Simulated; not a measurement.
# Angle-resolved view of the (110) face of bcc Rb (4-atom slab), part 3 of 3

Aim: the bands that angle-resolved photoemission would see on the (110) face of bcc Rb (4-atom slab), and the vacuum level.

DFT, PBEsol, plane-wave PAW, default files, scalar-relativistic (the session's first sound run).

So far, work function, upper face (eV): step 3 (bands by layer) 2.28.

## (4) With LDA

This step: DFT, LDA, plane-wave PAW, default files, scalar-relativistic.

The run is repeated with LDA on the same cell, to see how much the levels hang on the functional.

Input file input.yaml:

```yaml
crystal:
  lattice:
    - [4.8540723882, 0.0, 0.0]
    - [-6.4720965176, 4.5764633361, 0.0]
    - [0.0, 0.0, 27.8900005257]
  atoms:
    - { symbol: Rb, position: [0.0, 0.0, 0.713158844] }
    - { symbol: Rb, position: [0.0, 0.5, 0.571052948] }
    - { symbol: Rb, position: [0.0, 0.0, 0.428947052] }
    - { symbol: Rb, position: [0.0, 0.5, 0.286841156] }
kpoints:
  mp_grid: { grid: [14, 14, 1] }
scf:
  occupations: { method: fermi_dirac, width: 0.05 }
  n_extra_bands: 8
hamiltonian:
  xc: lda
  pseudopotentials: { kind: paw }
output:
  forces: true
  write_potential: true
  volumetric_format: []
  eigenstates:
    kpoints:
      - [0.5, 0.0, 0.0]
      - [0.45833333, 0.0, 0.0]
      - [0.41666667, 0.0, 0.0]
      - [0.375, 0.0, 0.0]
      - [0.33333333, 0.0, 0.0]
      - [0.29166667, 0.0, 0.0]
      # [... 32 more points ...]
      - [0.05, 0.05, 0.0]
      - [0.025, 0.025, 0.0]
    e_range: [-8.0, 4.0]
    unfold:
      supercell_matrix: [[1, 0, 0], [0, 1, 0], [0, 0, 1]]
      layers:
        axis: 3
        edges: [0.143421, 0.357894, 0.464474, 0.535526, 0.642106, 0.856579]
```

Started as:

```
> dft run input.yaml --threads 2 --pin off --max-ram 4096MiB --backend cpu --events-out ev --progress --plain --runs-dir out
```

Numbers of over 12 decimals in the logs are rounded to 6 here.

The log of the run:

```text
[...]
Crystal: 4 atoms, lattice volume = 619.562 Å³
Basis set: ecut = 420 eV, 12101 PW (Γ)
Bands: 26, of which v1, the nominal top of the filled ones, is band 18 counted from 1 (17 counted from 0)
Symmetry: 8 space group operations
[...]
k-points: 57 of 196
[...]
SCF iter   1: F=—  HF=-12682.715720 eV  |F-HF|=—  |Δ(HF+E_count)|=         —  Δρ=2.06e-3  dr2=8.92e-2  ethr=1.77e-3  ⟨swp⟩=11.5  Hψ=9341  notcnv=0  defer=9
[...]
SCF iter   7: F=-12682.709593 eV  HF=-12682.709593 eV  |F-HF|=5.42e-10  |Δ(HF+E_count)|=   2.21e-8  Δρ=8.98e-7  dr2=1.45e-8  ethr=2.78e-10  ⟨swp⟩=15.0  Hψ=12274  notcnv=0
SCF 1 converged in 7 iterations: F = -12682.709593 eV  dr2 = 1.45e-8
[...]
SCF converged after 7 iterations
Free energy (F): -12682.709593 eV
[...]
Internal energy: -12682.678158 eV  (E = F + TS)
E sigma→0 (E₀):  -12682.693876 eV
Entropy (-TS):   -0.031436 eV (-7.859 meV/atom)
Fermi energy:    0.069673 eV
[...]
--- Forces (eV/Å), atoms counted from 1 ---
  atom   1  Rb     0.00000000     0.00000000    -0.05340346
  atom   2  Rb    -0.00000000     0.00000000     0.00446880
  atom   3  Rb     0.00000000    -0.00000000    -0.00446880
  atom   4  Rb    -0.00000000    -0.00000000     0.05340346
  max |Σ_I F_I| component: 0.00e0 eV/Å
--- Band table (eV; the first three rows and the last of 57) ---
  k-point 0: bands = [... 14 lower, -12.7972, -12.7972, -1.8295, -1.4819, -0.9134, -0.2228, 0.8480, 1.2137, ... 4 higher]
  k-point 1: bands = [... 14 lower, -12.7993, -12.7991, -1.7829, -1.4364, -0.8689, -0.1780, 0.8688, 1.2444, ... 4 higher]
  k-point 2: bands = [... 14 lower, -12.8039, -12.8015, -1.6448, -1.3020, -0.7379, -0.0464, 0.9305, 1.3344, ... 4 higher]
  k-point 56: bands = [... 14 lower, -12.8445, -12.8119, 0.4081, 0.7680, 0.9667, 1.0523, 1.2112, 1.2239, ... 4 higher]
```

It took 75 s on 2 threads of Arm Neoverse N1, shared host; peak memory 1.1 GiB.

This step gave:

```
free energy               : -12682.7096 eV
energy at zero smearing   : -12682.6939 eV
smearing term TS          : 0.03144 eV
Fermi energy              : 0.06967 eV
work function, upper face : 2.410 eV
work function, lower face : 2.410 eV
```

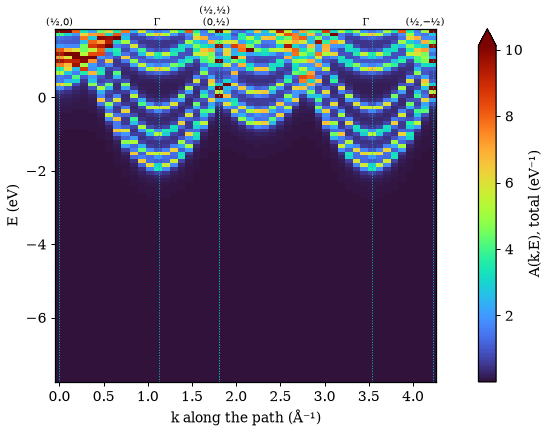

A(k,E), total over k along the path and E. Zero: Fermi level.

Peaks of A(k,E) at the labelled points: for each region the eleven nearest the zero at most, each over 6 % of that point's highest, and the highest may be left out; weight and spread sum the levels within three half widths or 0.3 eV, so near peaks share levels. Peaks of the spectral function, the first 40 of 80 rows:

```csv
point,weight on,E (eV),A (1/eV),weight near the peak,rms spread of levels (eV)
"(½,0)",total,0.34,6.655,1,0
"(½,0)",total,0.7,7.29,3,0.119
"(½,0)",total,0.9,9.115,5,0.169
"(½,0)",total,0.98,9.533,5,0.169
"(½,0)",total,1.14,13.91,5,0.138
"(½,0)",total,1.28,8.18,4,0.109
"(½,0)",total,1.8,12.42,2,0.007
"(½,0)",top,0.34,1.032,0.149,0
"(½,0)",top,0.7,2.381,0.752,0.131
"(½,0)",top,0.98,2.322,1.245,0.182
"(½,0)",top,1.14,3.427,1.05,0.123
"(½,0)",top,1.28,1.441,0.913,0.103
"(½,0)",top,1.8,5.664,0.921,0.007
"(½,0)",middle,0.34,1.355,0.209,0
"(½,0)",middle,0.9,1.537,0.704,0.127
"(½,0)",middle,1.16,3.021,0.803,0.134
"(½,0)",middle,1.28,1.098,0.584,0.057
Γ,total,-1.9,6.526,1,0
Γ,total,-1.56,6.392,1,0
Γ,total,-0.98,6.457,1,0
Γ,total,-0.3,6.308,1,0
Γ,total,0.78,6.535,1,0
Γ,total,1.14,6.533,1,0
Γ,total,1.72,6.517,1,0
Γ,top,-1.9,1.03,0.153,0
Γ,top,-1.56,2.184,0.346,0
Γ,top,-0.98,2.098,0.326,0
Γ,top,-0.3,1.364,0.215,0
Γ,top,0.78,2.024,0.31,0
Γ,top,1.14,2.187,0.337,0
Γ,top,1.72,1.305,0.199,0
Γ,middle,-1.9,1.304,0.204,0
Γ,middle,-1.56,0.09,0.008,0
Γ,middle,-0.98,1.114,0.175,0
Γ,middle,-0.3,0.228,0.035,0
Γ,middle,0.78,0.746,0.116,0
Γ,middle,1.14,0.196,0.027,0
Γ,middle,1.72,0.846,0.131,0
"(0,½)",total,0.06,13.63,4,0.095
"(0,½)",total,0.24,13.39,4,0.095
```

The planar mean, electrostatic potential oscillates, so the rows of the table below give means over windows of 2 Å about each position, cut where the curve ends. Its maxima inside the range that stand out by 2 % of the span (Å: eV): 10.0: 2.02, 13.9: 2.02, 17.9: 2.02. Its minima: 8.0: -8.82, 11.9: -8.67, 16.0: -8.67, 19.9: -8.82.

From the Fermi level. The planar mean, electrostatic potential by z; means over each step:

```csv
z (Å),"planar mean, electrostatic potential (eV)"
0,2.41
2,2.41
4,2.37
6,1.69
8,-4.21
10,1.52
12,-4.09
14,1.51
16,-4.09
18,1.50
20,-4.20
22,1.80
24,2.38
26,2.41
```

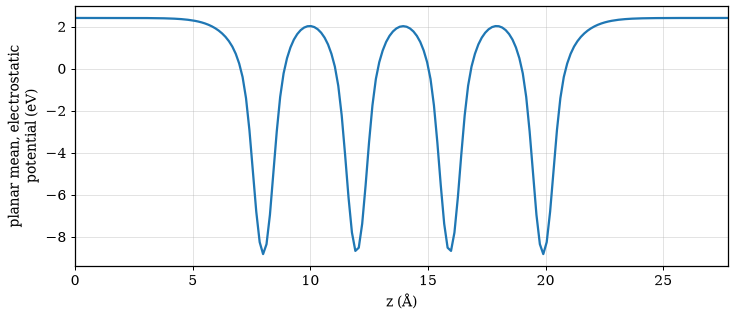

Planar mean, electrostatic potential against z.

Side by side:

```csv
quantity,this run,base run,difference
"work function, upper face (eV)",2.4103,2.284,0.126
"work function, lower face (eV)",2.4103,2.284,0.126
```

One result that differs is the work function, upper face, 2.41 eV against 2.28 eV.

## (5) Summary of results

```json
{"work function": "2.28 eV"}
```

In words: The Fermi level of the (110) face of bcc Rb (4-atom slab) lies 2.28 eV below the vacuum. At 21.2 eV the valence spectrum has its highest listed peak within 10.8 eV at 0.1 eV (Rb 5s). The shell named is the one with most of the intensity, cross sections included, not always the one with most states there. In the main run, from 1486.7 eV towards hard X-rays the Rb 4s share grows by 19 points, as its cross section falls more slowly with photon energy than those of the shells it gains on. With LDA, the work function moves from 2.28 to 2.41 eV. Small or evenly spaced maxima in the DOS and spectra can be ripples of the k-mesh or the slab's few quantum-well levels. The slab's own atoms span 11.9 Å, so bulk bands appear as a few quantum-well levels, and states of the two faces can mix.

[Logs are printed without paths, hosts, clocks, repeated set-up lines and the standing remarks that a program may print on its own settings, such as how far it seeks lower states.]

[Hosts, paths, dates, database ids (printed as entryN), source tags and the programs' standing remarks are cut or masked in the printed files.]

[Maps of the electrostatic potential energy from the program leave out the sawtooth potential of an applied field or a dipole correction, so their vacuum need not be flat; work functions include it.]
